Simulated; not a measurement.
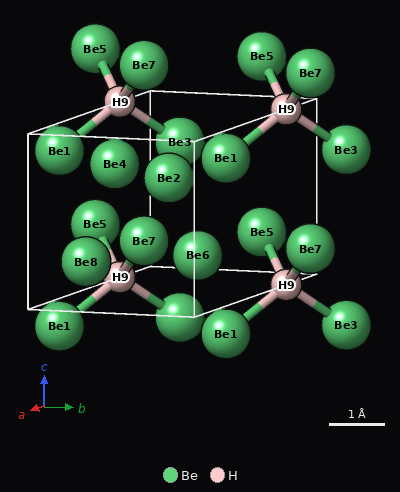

Fig. 1: The structure (ball-and-stick view of the cell of the calculation, seen slightly off an axis; atoms are numbered from 1 in the order of the input).

Single-point calculation of Be8H

The run: single-point calculation of Be8H (P-42m, 9 atoms in the cell). Method and program: DFT, revPBE, plane waves, PAW, no spin polarisation.

The structure derives from an entry of the Crystallography Open Database. Figures and captions count atoms from 1; the log counts them from 0 in places.

The input
```yaml
crystal:
  lattice:
    - [6.5698210302, 0.0, 0.0]
    - [0.0, 3.2438134052, 0.0]
    - [0.0, 0.0, 3.2438134052]
  atoms:
    - { symbol: Be, position: [0.3965508063, 0.7458608997, 0.7458608997] }
    - { symbol: Be, position: [0.8676515997, 0.7492090533, 0.7492090533] }
    - { symbol: Be, position: [0.1034491937, 0.2541391003, 0.7458608997] }
    - { symbol: Be, position: [0.6323484003, 0.2507909467, 0.7492090533] }
    - { symbol: Be, position: [0.1034491937, 0.7458608997, 0.2541391003] }
    - { symbol: Be, position: [0.6323484003, 0.7492090533, 0.2507909467] }
    - { symbol: Be, position: [0.3965508063, 0.2541391003, 0.2541391003] }
    - { symbol: Be, position: [0.8676515997, 0.2507909467, 0.2507909467] }
    - { symbol: H, position: [0.25, 0.0, 0.0] }
  symmetry: { detect: false }
kpoints:
  mp_grid: { grid: [6, 10, 10] }
hamiltonian:
  xc: revpbe
scf:
  occupations: { method: gaussian, width: 0.1 }
output:
  forces: true
  eigenvalues: true
  stress: true
```

Hardware: 2 threads of Arm Neoverse V2, 24 GiB of memory available, shared host.

Run as:
```bash
dft run input.yaml --threads 2 --pin off --max-ram 5120MiB --backend cpu --events-out ev --progress --plain --runs-dir out
```

What the program printed
```
Engine: dft, aarch64-unknown-linux-gnu
Pseudopotentials: kind: paw
Pseudopotential: Be, paw, valence charge 2, recommended cutoff 420 eV (normal), Be.paw
Pseudopotential: H, paw, valence charge 1, recommended cutoff 420 eV (normal), H.paw
Functional definition: revPBE
  parameter kappa = 1.245
  parameter beta = 0.06672455060314922
  exchange = pbe_x(kappa = kappa, mu = beta*pi^2/3)
  correlation = pbe_c(beta = beta)
Crystal: 9 atoms, lattice volume = 69.130 Å³
Basis set: ecut = 420 eV, 1389 PW (Γ), exchange–correlation on 90×48×48 points (8 copies of the dense FFT grid, shifted against one another)
Bands: 18, of which v1, the nominal top of the filled ones, is band 9 counted from 1 (8 counted from 0)
Symmetry: 1 space group operations
k-points: 304 of 600 (time reversal used)
Non-local potential: Be, projectors of the file, l = 0: 2, l = 1: 2, l = 2: 1
Non-local potential: H, projectors of the file, l = 0: 2, l = 1: 1
PAW form: soft (Blöchl's): semilocal exchange-correlation on the pseudo side does not see the compensation charge
PAW frozen core: Be, regenerated for the run's functional, and the local potential with it (the file was generated under x = pbe(κ = 0.804, μ = 0.2195149727645171), c = pbe(β = 0.06672455060314922))
PAW one-centre angular grid: Be, 110 points (default); XC on 64 Gauss nodes
PAW one-centre angular grid: H, 110 points (default); XC on 64 Gauss nodes
Initial density: superposition of atomic densities (neutral atoms: chi_scale 0, normalization atom), corrected by the library's trained network
Initial wavefunctions: pseudopotential atomic-orbital guess
Functional: x = revpbe(κ = 1.245, μ = 0.2195149727645171), c = pbe(β = 0.06672455060314922)
SCF iter   1: F=—  HF=-761.331832 eV  |F-HF|=—  |Δ(HF+E_count)|=         —  Δρ=5.74e-3  dr2=1.74e-2  ethr=1.77e-3  ⟨swp⟩=5.8  Hψ=31546  notcnv=0  defer=195
preconditioner: auto → none  [metal: Δε(μ)=0.022 eV  Ē_g=9.838 eV  σ=0.100 eV  W_gap=0.12  n_scr=8 (ndim 8)  ℏωp=18.4 eV  f_vac=0.000  D(μ)=2.16/eV (n_scr^D=16)  sad-step TF]
SCF iter   2: F=—  HF=-761.328930 eV  |F-HF|=—  |Δ(HF+E_count)|=   2.90e-3  Δρ=3.17e-3  dr2=5.61e-3  ethr=1.02e-4  ⟨swp⟩=1.0  Hψ=7904  notcnv=0  defer=209
SCF iter   3: F=—  HF=-761.327401 eV  |F-HF|=—  |Δ(HF+E_count)|=   1.53e-3  Δρ=1.99e-4  dr2=1.18e-4  ethr=3.30e-5  ⟨swp⟩=2.2  Hψ=6860  notcnv=0  defer=209
SCF iter   4: F=—  HF=-761.327444 eV  |F-HF|=—  |Δ(HF+E_count)|=   4.27e-5  Δρ=2.63e-4  dr2=3.79e-4  ethr=6.96e-7  ⟨swp⟩=2.2  Hψ=6256  notcnv=0  defer=209
SCF iter   5: F=—  HF=-761.327383 eV  |F-HF|=—  |Δ(HF+E_count)|=   6.07e-5  Δρ=4.73e-5  dr2=3.70e-6  ethr=6.96e-7  ⟨swp⟩=2.1  Hψ=5893  notcnv=0  defer=209
SCF iter   6: F=—  HF=-761.326874 eV  |F-HF|=—  |Δ(HF+E_count)|=   5.09e-4  Δρ=7.13e-6  dr2=9.77e-8  ethr=5.88e-10  ⟨swp⟩=6.8  Hψ=27151  notcnv=0
SCF iter   7: F=—  HF=-761.326874 eV  |F-HF|=—  |Δ(HF+E_count)|=   2.79e-8  Δρ=6.46e-6  dr2=2.51e-7  ethr=5.75e-10  ⟨swp⟩=2.1  Hψ=6136  notcnv=0  recentre
SCF iter   8: F=-761.326874 eV  HF=-761.326874 eV  |F-HF|=1.12e-10  |Δ(HF+E_count)|=   3.98e-8  Δρ=2.15e-6  dr2=2.25e-9  ethr=5.75e-10  ⟨swp⟩=2.3  Hψ=14908  notcnv=0
SCF 1 converged in 8 iterations: F = -761.326874 eV  dr2 = 2.25e-9
  greatest PAW one-centre occupation: 0.387 electrons in one spin orbital (limit 2), on the H atom at site 8 (counted from 0), in its partial waves of l = 0
```

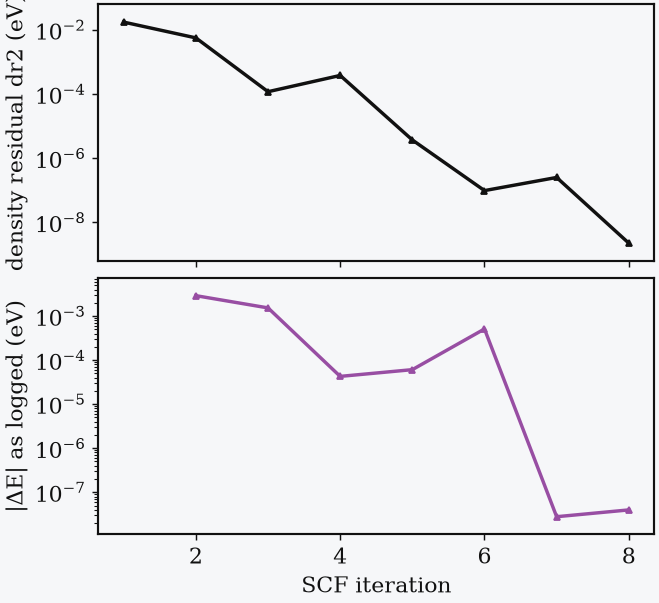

Fig. 2: Convergence of the self-consistent field: density residual dr2 and size of the energy change against the SCF iteration. The residual falls unevenly and jumps up by a factor of two or more 2 times on the way down.

```
SCF converged after 8 iterations
Free energy (F): -761.326874 eV
Harris-Foulkes:  -761.326874 eV  (|F-HF|=1.12e-10)
Internal energy: -761.315813 eV  (E = F + TS)
E sigma→0 (E₀):  -761.321344 eV
Entropy (-TS):   -0.011061 eV (-1.229 meV/atom)
Fermi energy:    7.835117 eV
--- Per-component energies (eV) ---
  E_band       = 42.970394
  E_kinetic    = 179.665401
  E_local      = 7.754726  (includes V_loc(G=0)·N_el)
  E_nonlocal   = 35.778690
  E_hartree    = 3.756974
  E_xc         = -166.535782
  E_vxc        = -176.826619  (∫ρ·V_xc dr)
  E_paw        = -482.080427  (= ΣΔE_a)
  E_vpaw       = -10.914337  (= ΣTr[D̂ρ^β])
  E_aug_tail   = -0.001383  (compensation charges beyond the density's cutoff)
  E_ewald      = -339.606631
  E_core_change = -0.047381  (= ΣΔE_core)
  E_smearing   = -0.011061  (= −TS)
  E_closure    = 0.000000  (closes the sum)
  Σ components = -761.326874   (vs F -761.326874, Δ=0.00e0)
--- Forces (eV/Å), atoms counted from 1 ---
  atom   1  Be    -0.01936137    -0.00710635    -0.00710601
  atom   2  Be    -0.00373102     0.00288774     0.00288719
  atom   3  Be     0.01932911     0.00710762    -0.00710705
  atom   4  Be     0.00376899    -0.00288985     0.00288913
  atom   5  Be     0.01932876    -0.00710789     0.00710714
  atom   6  Be     0.00376941     0.00288976    -0.00288921
  atom   7  Be    -0.01936093     0.00710655     0.00710609
  atom   8  Be    -0.00373192    -0.00288759    -0.00288712
  atom   9  H     -0.00000039     0.00000004    -0.00000048
  max |Σ_I F_I| component: 1.06e-5 eV/Å
--- Stress (GPa, compression-positive) ---
        2.418975       0.000001       0.000000
        0.000001       2.466793      -0.000033
        0.000000      -0.000033       2.466792
  P = ⅓ Tr σ = 2.4509 GPa (24.509 kbar)
--- Band table (eV; the first three rows and the last of 304) ---
  k-point 0: bands = ["-4.2971", "-1.8142", "-0.7986", "3.8422", "5.5660", "5.5824", "7.9476", "8.3881", "8.5966", "9.4185", "10.7111", "10.9702", "10.9702", "11.4197", "11.4197", "16.0085", "16.0085", "16.6820"]
  k-point 1: bands = ["-4.1975", "-1.7159", "-0.6936", "3.6900", "5.1347", "5.7092", "7.3424", "7.4778", "8.6347", "9.0047", "10.6849", "11.3696", "11.9633", "12.1782", "12.3844", "15.0677", "16.0287", "16.2053"]
  k-point 2: bands = ["-3.9035", "-1.4288", "-0.3785", "2.8478", "4.6556", "5.8852", "6.1172", "6.1942", "9.0387", "9.1719", "10.6592", "11.2345", "13.0609", "13.3436", "14.0477", "14.1286", "14.5754", "16.6210"]
  k-point 303: bands = ["-1.2461", "2.3239", "2.3292", "2.3353", "2.3354", "2.5265", "2.5265", "2.6547", "6.8332", "9.0178", "9.0178", "9.0207", "9.8643", "9.9307", "9.9548", "9.9549", "18.6220", "19.2816"]
```

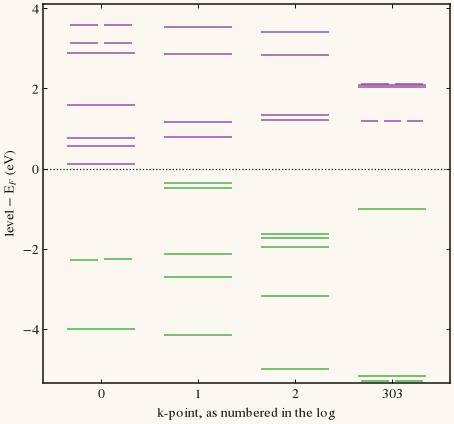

Fig. 3: Kohn–Sham levels near the Fermi level (dotted) at the few k-points that the log prints; levels within 0.02 eV of each other stand side by side. The system is metallic on the full mesh.

Results in brief

| quantity | value |
| --- | --- |
| outcome | converged |
| space group (tolerance 0.01 Å) | P-42m (111) |
| electrons treated | 17 |
| free energy | −761.3269 eV |
| Fermi energy | 7.835 eV |
| gap on the k-point mesh | none (metallic) |
| pressure | 2.45 GPa |
| largest force (length of the vector) | 0.022 eV/Å |
| wall time | 22 s (CPU time 43 s) |
| peak memory | 0.58 GiB |

Settings chosen away from the usual ones: hamiltonian.xc set to revpbe (from pbe); crystal.symmetry set to {"detect": false}; basis.ecutwfc removed.
